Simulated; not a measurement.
## N_i (6-fold void) (−2) in a 72-atom cell of GaN (P6_3mc)

How does the lattice of GaN (P6_3mc) respond to N_i (6-fold void) at charge −2, and which states lie at the filling edge? The model is a cell of 72 host atoms with 1 N put in.

Method: plane-wave PAW DFT, r2SCAN and HSE06; relaxation and single points of a defect supercell at fixed charge in a uniform background.

**1. Set-up**

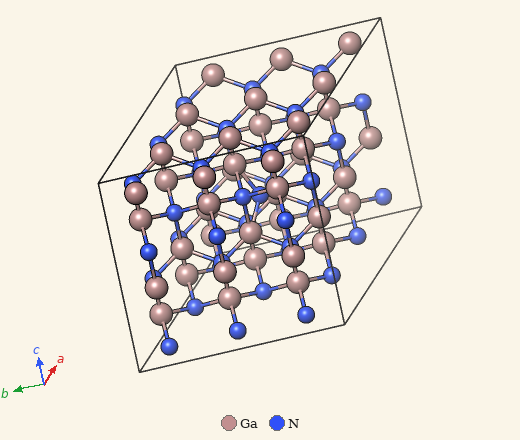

The cell as given, from a free direction (gallium pink, nitrogen blue). Some periodic images of atoms are drawn too.

The cell holds 73 atoms: 36 Ga and 37 N. Its edges and angles: a = 9.550 Å, b = 9.550 Å, c = 10.368 Å, α = 90.0°, β = 90.0°, γ = 120.0°. It derives from GaN (space group P6_3mc). Nearest the centre at fractional (0.721, 0.776, 0.344): N73 at 0.00 Å, N43 at 1.87 Å, Ga41 at 1.87 Å, N67 at 1.87 Å, Ga65 at 1.87 Å, Ga66 at 1.87 Å, N68 at 1.87 Å, N35 at 2.91 Å. The cell carries charge −2.

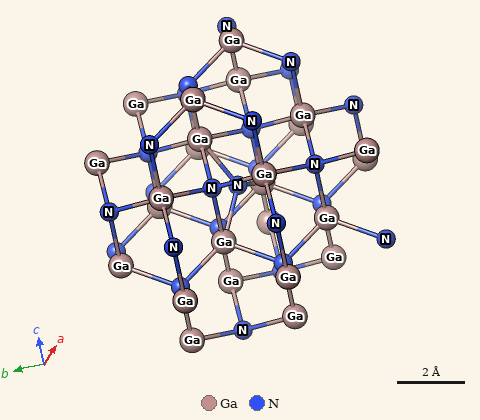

The atoms within 5 Å of the centre.

As a file:

```xyz
73
Lattice="9.5498 0.0000 0.0000 -4.7749 8.2704 0.0000 0.0000 0.0000 10.3677" Properties=species:S:1:pos:R:3 pbc="T T T"
Ga    1.5916    0.9189    2.5873
Ga    0.0000    1.8378    5.1792
N     1.5916    0.9189    4.5405
N     0.0000    1.8378    1.9486
Ga    1.5916    0.9189    7.7711
Ga    0.0000    1.8378   10.3630
N     1.5916    0.9189    9.7243
N     0.0000    1.8378    7.1324
Ga    0.0000    3.6757    2.5873
Ga   -1.5917    4.5947    5.1792
N     0.0000    3.6757    4.5405
N    -1.5917    4.5947    1.9486
Ga    0.0000    3.6757    7.7711
Ga   -1.5917    4.5947   10.3630
N     0.0000    3.6757    9.7243
N    -1.5917    4.5947    7.1324
Ga   -1.5917    6.4325    2.5873
Ga   -3.1833    7.3515    5.1792
N    -1.5917    6.4325    4.5405
N    -3.1833    7.3515    1.9486
Ga   -1.5917    6.4325    7.7711
Ga   -3.1833    7.3515   10.3630
N    -1.5917    6.4325    9.7243
N    -3.1833    7.3515    7.1324
Ga    4.7750    0.9189    2.5873
Ga    3.1832    1.8378    5.1792
N     4.7750    0.9189    4.5405
N     3.1832    1.8378    1.9486
Ga    4.7750    0.9189    7.7711
Ga    3.1832    1.8378   10.3630
N     4.7750    0.9189    9.7243
N     3.1832    1.8378    7.1324
Ga    3.1833    3.6757    2.5873
Ga    1.5916    4.5947    5.1792
N     3.1833    3.6757    4.5405
N     1.5916    4.5947    1.9486
Ga    3.1833    3.6757    7.7711
Ga    1.5916    4.5947   10.3630
N     3.1833    3.6757    9.7243
N     1.5916    4.5947    7.1324
Ga    1.5917    6.4325    2.5873
Ga    0.0000    7.3515    5.1792
N     1.5917    6.4325    4.5405
N     0.0000    7.3515    1.9486
Ga    1.5917    6.4325    7.7711
Ga    0.0000    7.3515   10.3630
N     1.5917    6.4325    9.7243
N     0.0000    7.3515    7.1324
Ga    7.9582    0.9189    2.5873
Ga    6.3666    1.8378    5.1792
N     7.9582    0.9189    4.5405
N     6.3666    1.8378    1.9486
Ga    7.9582    0.9189    7.7711
Ga    6.3666    1.8378   10.3630
N     7.9582    0.9189    9.7243
N     6.3666    1.8378    7.1324
Ga    6.3666    3.6757    2.5873
Ga    4.7749    4.5947    5.1792
N     6.3666    3.6757    4.5405
N     4.7749    4.5947    1.9486
Ga    6.3666    3.6757    7.7711
Ga    4.7749    4.5947   10.3630
N     6.3666    3.6757    9.7243
N     4.7749    4.5947    7.1324
Ga    4.7749    6.4325    2.5873
Ga    3.1833    7.3515    5.1792
N     4.7749    6.4325    4.5405
N     3.1833    7.3515    1.9486
Ga    4.7749    6.4325    7.7711
Ga    3.1833    7.3515   10.3630
N     4.7749    6.4325    9.7243
N     3.1833    7.3515    7.1324
N     3.1833    6.4138    3.5639
```

Screening for the image-charge correction: ε∞ = (5.83, 5.83, 6.02), ε0 = (10.10, 10.10, 11.19), computed on the host (DFPT, PBEsol).

The cell's shortest repeat is 9.5 Å.

The run is spin-polarised, with the moment locked to 1 μB.

**2. Relaxation, r2SCAN**

Random displacements of about 0.05 Å break the site symmetry at the start, so that the relaxation can reach a distorted minimum if there is one. Forces are taken at one point at (¼, ¼, ¼). The cell holds 2 electrons more than the neutral one, with a uniform background that keeps it neutral on the whole. The electron count is odd, so at least one spin is unpaired; this run locks the moment at 1 μB.

qm2_M1.relax/input.yaml

```yaml
crystal:
  lattice:
    - [3.18327261, 0.0, 0.0]
    - [-1.5916363, 2.75679494, 0.0]
    - [0.0, 0.0, 5.18383173]
  atoms:
    - { symbol: Ga, position: [0.666667, 0.333333, 0.499106] }
    - { symbol: Ga, position: [0.333333, 0.666667, 0.999106] }
    - { symbol: "N", position: [0.666667, 0.333333, 0.875894] }
    - { symbol: "N", position: [0.333333, 0.666667, 0.375894] }
  supercell: [3, 3, 2]
  defects:
    - { interstitial: { symbol: "N", position: [0.72109, 0.775513, 0.34375] } }
total_charge: -2
basis:
  ecutwfc: 500
  xc_grid: 2
hamiltonian:
  xc: r2scan
  pseudopotentials: { kind: paw, paw: { folder: soft_1 } }
kpoints:
  mp_grid: { grid: [1, 1, 1], shift: [0.25, 0.25, 0.25] }
magnetization:
  spin_polarized: true
  initial_magnetization: 1
  spin_locking: { lock_magnetization: hard }
scf:
  occupations: { method: fixed }
  max_iter: 100
output:
  forces: true
  charged_corrections:
    epsilon: [5.83, 5.83, 6.02]
    static_epsilon: [10.1, 10.1, 11.19]
    defect_position: [0.72109, 0.775513, 0.34375]
relax:
  f_tol: 0.02
  max_steps: 60
  random_displacement: { amplitude: 0.05, seed: 4261 }
checkpoint:
  write: "../qm2_M1.relax.run"
  compress: false
  write_wavefunctions: true
  write_every: 100000
```

On the command line:

```
$ dft run input.yaml --threads 32 --pin off --max-ram 84787MiB --backend cuda --events-out ev --progress --plain --runs-dir out --max-vram 78GiB
```

Numbers of over 12 decimals in the logs are rounded to 6 here.

Log:

```text
[... repeated set-up lines and file paths are left out, and long positions are rounded to six places ...]
Warning: This run holds its total moment fixed (magnetization.spin_locking.lock_magnetization: hard) and mixes its density by anderson or broyden (scf.mixing.algorithm, typed or taken by auto). [...]
Engine: dft, aarch64-unknown-linux-gnu
Pseudopotentials: kind: paw
Pseudopotential: Ga, paw, valence charge 13, recommended cutoff 500 eV (meta_gga), soft_1/Ga.paw
Pseudopotential: N, paw, valence charge 5, recommended cutoff 500 eV (meta_gga), soft_1/N.paw
Functional definition: r2SCAN
  parameter k0 = 0.174
  parameter k1 = 0.065
  parameter a1 = 4.9479
  exchange = r2scan_x(k0 = k0, k1 = k1, a1 = a1)
  correlation = r2scan_c
[...]
Crystal: 73 atoms, lattice volume = 818.845 Å³
Basis set: ecut = 500 eV, 20899 PW (Γ), exchange–correlation on 144×144×160 points (8 copies of the dense FFT grid, shifted against one another)
Bands: 401, of which v1, the nominal top of the filled ones, is band 328 counted from 1 (327 counted from 0)
Symmetry: 1 space group operations
k-points: 1
Non-local potential: Ga, projectors of the file, l = 0: 2, l = 1: 2, l = 2: 3, l = 3: 1
Non-local potential: N, projectors of the file, l = 0: 2, l = 1: 2, l = 2: 1
PAW form: soft (Blöchl's): semilocal exchange-correlation on the pseudo side does not see the compensation charge
PAW frozen core: Ga, regenerated for the run's functional (the file was generated under x = pbe(κ = 0.804, μ = 0.219515), c = pbe(β = 0.066725))
PAW frozen core: N, regenerated for the run's functional (the file was generated under x = pbe(κ = 0.804, μ = 0.219515), c = pbe(β = 0.066725))
PAW one-centre angular grid: Ga, 590 points (default); XC on 160 Gauss nodes
PAW one-centre angular grid: N, 302 points (default); XC on 160 Gauss nodes
Initial density: superposition of atomic densities (chi_scale 0.1, normalization cell, long waves kept (reshape's long-wave potential 0.25 eV rms))
Starting moments: Σ|m| = 1 μB on 73 of 73 sites
Initial wavefunctions: pseudopotential atomic-orbital guess
[...]
Functional: x = r2scan, c = r2scan; τ floored in thin density (d = 2e-4 eV/Å³)
SCF iter   1: F=—  HF=-150712.065191 eV  |Δ(HF+E_count)|=         —  Δρ=5.51e-2 (↑5.36e-2 ↓5.51e-2)  dr2=8.33e1  dr2_τ=2.67e0  dr2_m=2.51e-2  M=1.000 μB ∫|m|=1.033 μB  Hψ=2136
preconditioner: auto → Resta (q_TF=auto, 2.629 Å⁻¹)  ε∞=4.6  [insulator: Δε(μ)=0.254 eV  Ē_g=17.610 eV  n_scr=236 (ndim 8)  ℏωp=33.2 eV  f_vac=0.000  ε∞_Penn≈4.6]
spin=Collinear: Resta preconditioning applied to the charge; magnetization (m = ρ↑ − ρ↓) channel mixes plain (no charge-response kernel on spin).
SCF iter   2: F=—  HF=-150699.955003 eV  |Δ(HF+E_count)|=    1.21e1  Δρ=3.49e-2 (↑3.49e-2 ↓3.45e-2)  dr2=2.96e1  dr2_τ=1.29e-1  dr2_m=1.08e-2  M=1.000 μB ∫|m|=1.107 μB  Hψ=1502  κ⁻¹=1.0e0(r=1)
[...]
SCF iter  16: F=-150698.702925 eV  HF=-150698.702925 eV  |Δ(HF+E_count)|=   3.56e-6  Δρ=6.80e-6 (↑6.80e-6 ↓6.69e-6)  dr2=8.04e-7  dr2_τ=3.42e-9  dr2_m=1.57e-8  M=1.000 μB ∫|m|=1.948 μB  Hψ=2121
SCF 1 converged in 16 iterations: F = -150698.702925 eV  dr2 = 8.04e-7
  greatest PAW one-centre occupation: 0.996 electrons in one spin orbital (limit 2), on the Ga atom at site 65 (counted from 0), in its partial waves of l = 2
relax step   1: F+E_penalty+E_count = -150698.70292464 eV  Δ(F+E_penalty+E_count) = +0.000e0 eV  max|allowed force component| = 5.924e0 eV/Å  Δτ_max = 0.0000 Å  (16 SCF iters, dr2 threshold 1.00e-5 eV, accepted)
[... the SCF cycles and remarks between the steps are left out from here to the last step ...]
relax step   2: F+E_penalty+E_count = -150703.35150126 eV  Δ(F+E_penalty+E_count) = -4.649e0 eV  max|allowed force component| = 4.331e0 eV/Å  Δτ_max = 0.1801 Å  (9 SCF iters, dr2 threshold 1.00e-4 eV, accepted)
relax step   3: F+E_penalty+E_count = -150705.68180547 eV  Δ(F+E_penalty+E_count) = -2.330e0 eV  max|allowed force component| = 1.339e0 eV/Å  Δτ_max = 0.1948 Å  (8 SCF iters, dr2 threshold 1.00e-4 eV, accepted)
relax step   4: F+E_penalty+E_count = -150706.07031604 eV  Δ(F+E_penalty+E_count) = -3.885e-1 eV  max|allowed force component| = 7.876e-1 eV/Å  Δτ_max = 0.2000 Å  (7 SCF iters, dr2 threshold 1.00e-4 eV, accepted)
relax step   5: F+E_penalty+E_count = -150706.21093327 eV  Δ(F+E_penalty+E_count) = -1.406e-1 eV  max|allowed force component| = 8.714e-1 eV/Å  Δτ_max = 0.2000 Å  (8 SCF iters, dr2 threshold 5.92e-5 eV, accepted)
relax step   6: F+E_penalty+E_count = -150706.24435758 eV  Δ(F+E_penalty+E_count) = -3.342e-2 eV  max|allowed force component| = 2.677e-1 eV/Å  Δτ_max = 0.0629 Å  (6 SCF iters, dr2 threshold 1.00e-4 eV, accepted)
relax step   7: F+E_penalty+E_count = -150706.26983175 eV  Δ(F+E_penalty+E_count) = -2.547e-2 eV  max|allowed force component| = 1.985e-1 eV/Å  Δτ_max = 0.2000 Å  (10 SCF iters, dr2 threshold 6.76e-6 eV, accepted)
relax step   8: F+E_penalty+E_count = -150706.28485137 eV  Δ(F+E_penalty+E_count) = -1.502e-2 eV  max|allowed force component| = 1.937e-1 eV/Å  Δτ_max = 0.0585 Å  (8 SCF iters, dr2 threshold 3.72e-6 eV, accepted)
relax step   9: F+E_penalty+E_count = -150706.29053929 eV  Δ(F+E_penalty+E_count) = -5.688e-3 eV  max|allowed force component| = 3.421e-2 eV/Å  Δτ_max = 0.0172 Å  (7 SCF iters, dr2 threshold 2.06e-5 eV, accepted)
relax step  10: F+E_penalty+E_count = -150706.28977269 eV  Δ(F+E_penalty+E_count) = +7.666e-4 eV  max|allowed force component| = 5.223e-2 eV/Å  Δτ_max = 0.0122 Å  (9 SCF iters, rejected (line search))
relax step  11: F+E_penalty+E_count = -150706.29094969 eV  Δ(F+E_penalty+E_count) = -4.104e-4 eV  max|allowed force component| = 1.912e-2 eV/Å  Δτ_max = 0.0049 Å  (8 SCF iters, accepted)
relax step  12: F+E_penalty+E_count = -150706.28502596 eV  Δ(F+E_penalty+E_count) = +5.924e-3 eV  max|allowed force component| = 1.723e-1 eV/Å  Δτ_max = 0.0469 Å  (10 SCF iters, rejected (line search))
[...]
relax step  13: F+E_penalty+E_count = -150706.29098519 eV  Δ(F+E_penalty+E_count) = -3.551e-5 eV  max|allowed force component| = 6.381e-3 eV/Å  Δτ_max = 0.0038 Å  (10 SCF iters, accepted)
[...]
iter 1 solved again at ethr=8.61e-12 eV; its pass at ethr=3.10e-3 eV (dr2=5.64e-8 eV) is discarded
SCF iter   1: F=—  HF=-150706.290985 eV  |Δ(HF+E_count)|=         —  Δρ=1.65e-6 (↑1.58e-6 ↓1.65e-6)  dr2=5.50e-8  dr2_τ=4.92e-10  dr2_m=1.12e-9  M=1.000 μB ∫|m|=1.199 μB  Hψ=2885
[...]
SCF iter   2: F=-150706.290985 eV  HF=-150706.290985 eV  |Δ(HF+E_count)|=   1.36e-8  Δρ=1.29e-6 (↑1.18e-6 ↓1.29e-6)  dr2=3.26e-8  dr2_τ=2.14e-10  dr2_m=1.93e-10  M=1.000 μB ∫|m|=1.199 μB  Hψ=1579
SCF 14 converged in 2 iterations: F = -150706.290985 eV  dr2 = 3.26e-8
[...]
NSCF: frozen V_eff on 1 k-points
the band table was solved once a step of the walk had ended and its energy, with any forces and stress, was formed, with the checks that follow a solve (2865 applications of the Hamiltonian). They found nothing against the state; [...]
SCF converged after 2 iterations
Stability not checked: this state was not tested for a lower state beside it, because the mixer in use, unlike msr1, does not test its closes by its own steps (another_mixer; see scf.mixing.algorithm and scf.lower_state_search)
Magnetization: 1.0000 μB (328.0000 up, 327.0000 down)
Absolute magnetization: 1.2007 μB (∫|ρ↑−ρ↓|, with the PAW one-centre terms)
Spin contamination: 0.0068 ħ² per cell (⟨S²⟩ above its minimum at these occupations)
Per-site moments (μB) at R_I (Å): [(-8.977226357318856e-5, 0.803314), (-6.834333649472035e-5, 0.798214), (0.0081844, 0.797716), [... 6 left out ...]
Free energy (F): -150706.290985 eV
Harris-Foulkes:  -150706.290985 eV  (|F-HF|=1.46e-8)
Internal energy: -150706.290985 eV  (E = F + TS)
E sigma→0 (E₀):  -150706.290985 eV
Fermi energy:    11.108828 (↑ 10.862155, ↓ 11.108828) eV
--- Per-component energies (eV) ---
  E_band       = -444.797967
  E_kinetic    = 8832.890500
  E_local      = -51018.319270  (includes V_loc(G=0)·N_el)
  E_nonlocal   = -1866.327567
  E_hartree    = 32394.947589
  E_xc         = -4256.142343
  E_vxc        = -5161.381794  (∫ρ·V_xc dr)
  E_paw        = -77225.651191  (= ΣΔE_a)
  E_vpaw       = -16302.948328  (= ΣTr[D̂ρ^β])
  E_aug_tail   = 0.001018  (compensation charges beyond the density's cutoff)
  E_vtau       = 281.392215  (kinetic-family band-sum trace: ∫τ·v_τ [+ j·A + Jᵃ·Aᵃ] dr)
  E_ewald      = -57543.085470
  E_core_change = -24.604250  (= ΣΔE_core)
  E_smearing   = -0.000000  (= −TS)
  E_closure    = -0.000000  (closes the sum)
  E_deformation_potential = -36.454466  (in the stress; not in F)
  Σ components = -150706.290985   (vs F -150706.290985, Δ=0.00e0)
--- Forces (eV/Å), atoms counted from 1 ---
  atom   1  Ga    -0.00181083     0.00054312     0.00083884
  atom   2  Ga     0.00216536    -0.00037930    -0.00180630
  [... 4 atoms left out ...]
  [... 67 more lines of this table ...]
  max |Σ_I F_I| component: 3.81e-3 eV/Å
--- Charged-cell corrections in eV (Makov–Payne, q = -2.000 e, ε = [10.100, 10.100, 11.190]) ---
  F (periodic)     = -150706.290985  (uncorrected; the corrections below are reported, never added to it)
  E_corr1          = +0.839508  (monopole, q²α_M/2ε̄L, of the cell on which ε is isotropic)
  F Makov-Payne    = -150705.451477  (F + E_corr1; no measured alignment; for a localised charge, not one spread in a band: unchecked)
  no potential alignment in this run, which stands beside a crystal: run the host's input off dft write-host-input, and read the two finished runs by dft place-levels (neither reads a slab, a wire or a sheet, whose cell leaves a vacuum)
--- Band table (eV) ---
  k-point 0 ↑: bands = ["-7.1508", "-6.9436", "-6.9322", "-6.8279", "-6.6765", "-6.6653", "-6.5316", "-6.5103", "-6.4945", "-6.4335", [... rest cut ...]
  k-point 0 ↓: bands = ["-7.1291", "-6.9372", "-6.8684", "-6.8096", "-6.6632", "-6.5920", "-6.5232", "-6.5032", "-6.4915", "-6.4240", [... rest cut ...]
--- Relaxed structure (13 steps of the walk, 11 accepted, 0 SCFs on fresh bases) ---
  F+E_penalty+E_count = -150706.29098519 eV   max|allowed force component| = 6.381e-3 eV/Å
  atoms:
    - { symbol: Ga, position: [0.223179, 0.111873, 0.250355] }
    - { symbol: Ga, position: [0.111923, 0.223285, 0.497134] }
    [... 4 atoms left out ...]
  [... 67 more lines of this table ...]
```

Elapsed: 14 s, on 1 × NVIDIA GB200 with 32 threads of Arm Neoverse V2, shared host; peak memory 2.4 GiB.

Relaxation path:

```
step  energy less that of the first step (eV)  largest force component (eV/Å)
   1                                   0.0000                          5.9239
   2                                  -4.6486                          4.3310
   3                                  -6.9789                          1.3385
   4                                  -7.3674                          0.7876
   5                                  -7.5080                          0.8714
   6                                  -7.5414                          0.2677
   7                                  -7.5669                          0.1985
   8                                  -7.5819                          0.1937
   9                                  -7.5876                          0.0342
  10                                  -7.5868                          0.0522
  11                                  -7.5880                          0.0191
  12                                  -7.5821                          0.1723
  13                                  -7.5881                          0.0064
```

Relaxation steps 10, 12 were tried and not accepted.

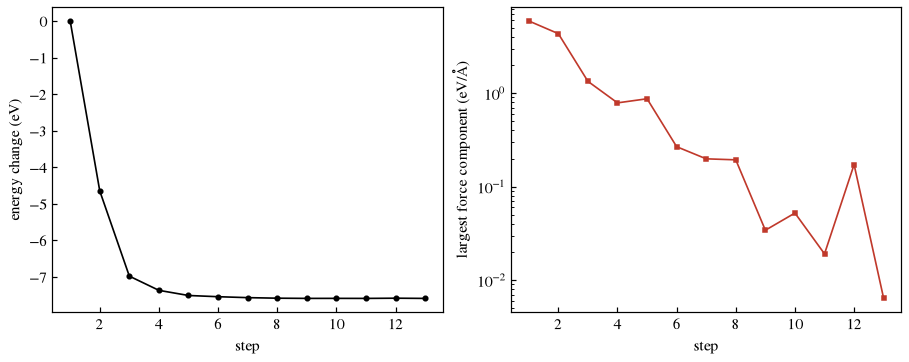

Energy and largest force along the relaxation.

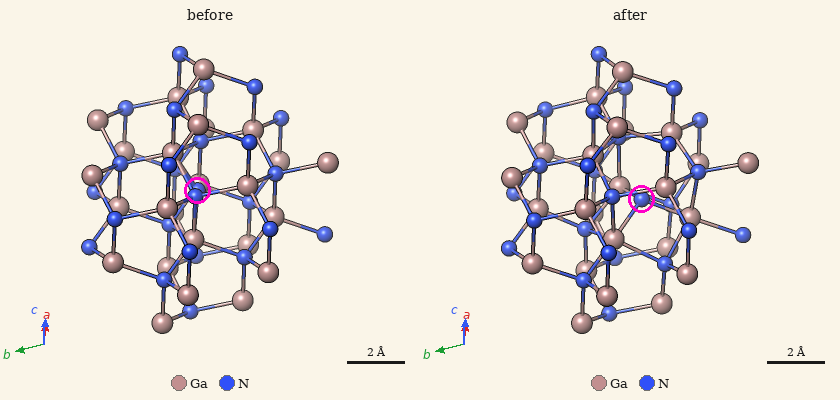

Before and after: the atoms that start within 5 Å of the centre. N73, which moves most, is ringed if it is among them.

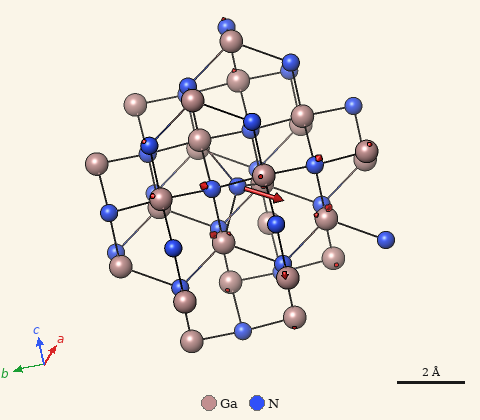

Displacements in the relaxation from the typed sites near the centre, exaggerated, the mean shift taken out; the longest in the cell stands for 0.92 Å.

The atoms that moved most (Å, from the sites as typed, ahead of the random displacement, the mean shift of all atoms taken out):

```csv
atom,dx,dy,dz,length
N73,-0.005,-0.886,-0.250,0.920
N43,-0.132,0.090,0.158,0.225
N60,0.128,-0.064,-0.153,0.209
N67,0.109,0.072,0.160,0.207
N68,-0.001,0.139,-0.150,0.204
N35,0.002,-0.112,0.161,0.196
N36,-0.111,-0.049,-0.150,0.193
Ga42,-0.064,0.050,0.077,0.112
```

The largest force component ends at 0.0064 eV/Å, within the tolerance of 0.02 eV/Å. The energy fell by 7.59 eV, counted from the randomly displaced start.

Neighbours of N73 at the end:

```csv
atom,distance (Å)
Ga33,1.882
Ga65,1.882
Ga41,1.886
N35,2.405
N67,2.406
N43,2.421
N68,2.478
N36,2.479
N60,2.504
```

(Continued in part 2 of 2.)

[Logs are printed without paths, hosts, clocks, repeated set-up lines and the standing remarks that a program may print on its own settings, such as how far it seeks lower states.]

[Hosts, paths, dates, database ids (printed as entryN), source tags and the programs' standing remarks are cut or masked in the printed files.]

[A defect's name tells the site on which it was built; relaxed atoms can leave that site.]

[For some hosts the program warned that the k-mesh of the response run may be too coarse for force constants and the static dielectric constant; such warnings are not shown here.]
